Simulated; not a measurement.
# Formation energy of F_i in VO₂F

An F interstitial, placed in a void with 6 neighbours (F_i) in VO₂F (Cc), in a supercell of 64 atoms. The energies are PBEsol results of an electronic-structure code. Formation energies are given with chemical potentials of the pure elements. For F this is the F-rich limit, where the defect costs the least; other conditions shift all charge states alike. Each straight piece belongs to one charge state, whose charge is the slope; dots mark the transition levels.

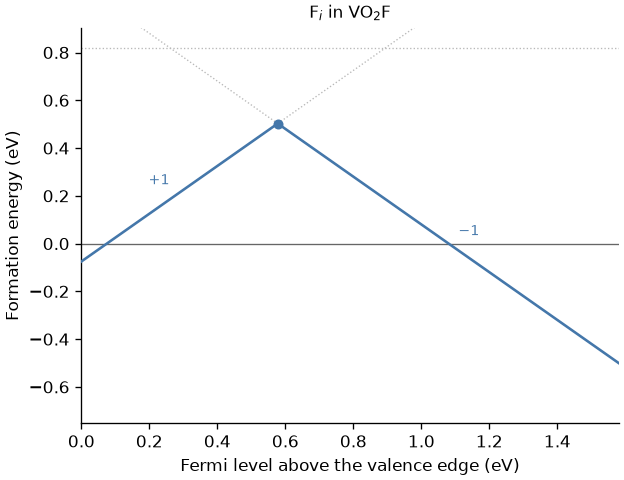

## Exercises

1. Which charge state is the lowest with the Fermi level 1.3 eV above the valence edge, and what does the defect cost there?
2. Where is the level ε(+1/−1)?
3. Does it act as a donor or an acceptor when the Fermi level is in the middle of the gap?

## Answers

1. −1, at −0.22 eV.
2. 0.58 eV above the valence edge, which is 1.00 eV below the conduction edge.
3. As an acceptor: it is negatively charged.

Where a line runs below zero the crystal would take up the defect until the Fermi level has moved. Charge states from +1 to −1 were run. Only this site was run; in some charge states another one may be lower. The corrections for finite cell size reach 0.14 eV. The gap of 1.58 eV is that of PBEsol, which is as a rule too small; with a hybrid functional levels can move by several tenths of an eV too. Whether VO₂F takes this structure at room conditions isn't tested here.

Values given without a source come from calculations.

Measured cost of this study's runs, whether or not they are used above, all on 4 threads of Arm Neoverse V1, shared host:

| run | level | formula | atoms | charge | k-mesh | cutoff | runs | wall time |
| --- | --- | --- | --- | --- | --- | --- | --- | --- |
| relaxation of atoms | PBEsol | V16O32F17 | 65 | -1 | 1×1×1 | 420 eV | 1 | 4.7 min |
| relaxation of atoms | PBEsol, spin-polarised | V16O32F17 | 65 | 0 | 1×1×1 | 420 eV | 1 | 10 min |
| relaxation of atoms | PBEsol | V16O32F17 | 65 | +1 | 1×1×1 | 420 eV | 1 | 4.1 min |
| relaxation of atoms and bands | PBEsol | VO2F | 8 | 0 | 2×2×2 | 420 eV | 1 | 22 s |
| SCF, from a saved state | PBEsol | V16O32F17 | 65 | -1 | 2×2×2 | 420 eV | 1 | 86 s |
| SCF, from a saved state | PBEsol, spin-polarised | V16O32F17 | 65 | 0 | 2×2×2 | 420 eV | 2 | 5.4 to 6.6 min each |
| SCF and fields at the nuclei, from a saved state | PBEsol, spin-polarised | V16O32F17 | 65 | 0 | 2×2×2 | 420 eV | 1 | 2.8 min |
| SCF, from a saved state | PBEsol | V16O32F17 | 65 | +1 | 2×2×2 | 420 eV | 1 | 86 s |
| SCF and bands | PBEsol | VO2F | 8 | 0 | 4×4×4 | 420 eV | 1 | 19 s |
| place-levels (post-processing) | PBEsol | V16O32F17 | 65 | 0 | – | – | 1 | 0.31 s |

Each time is that of one step. Some steps read the files of earlier runs, which need not all be listed here.
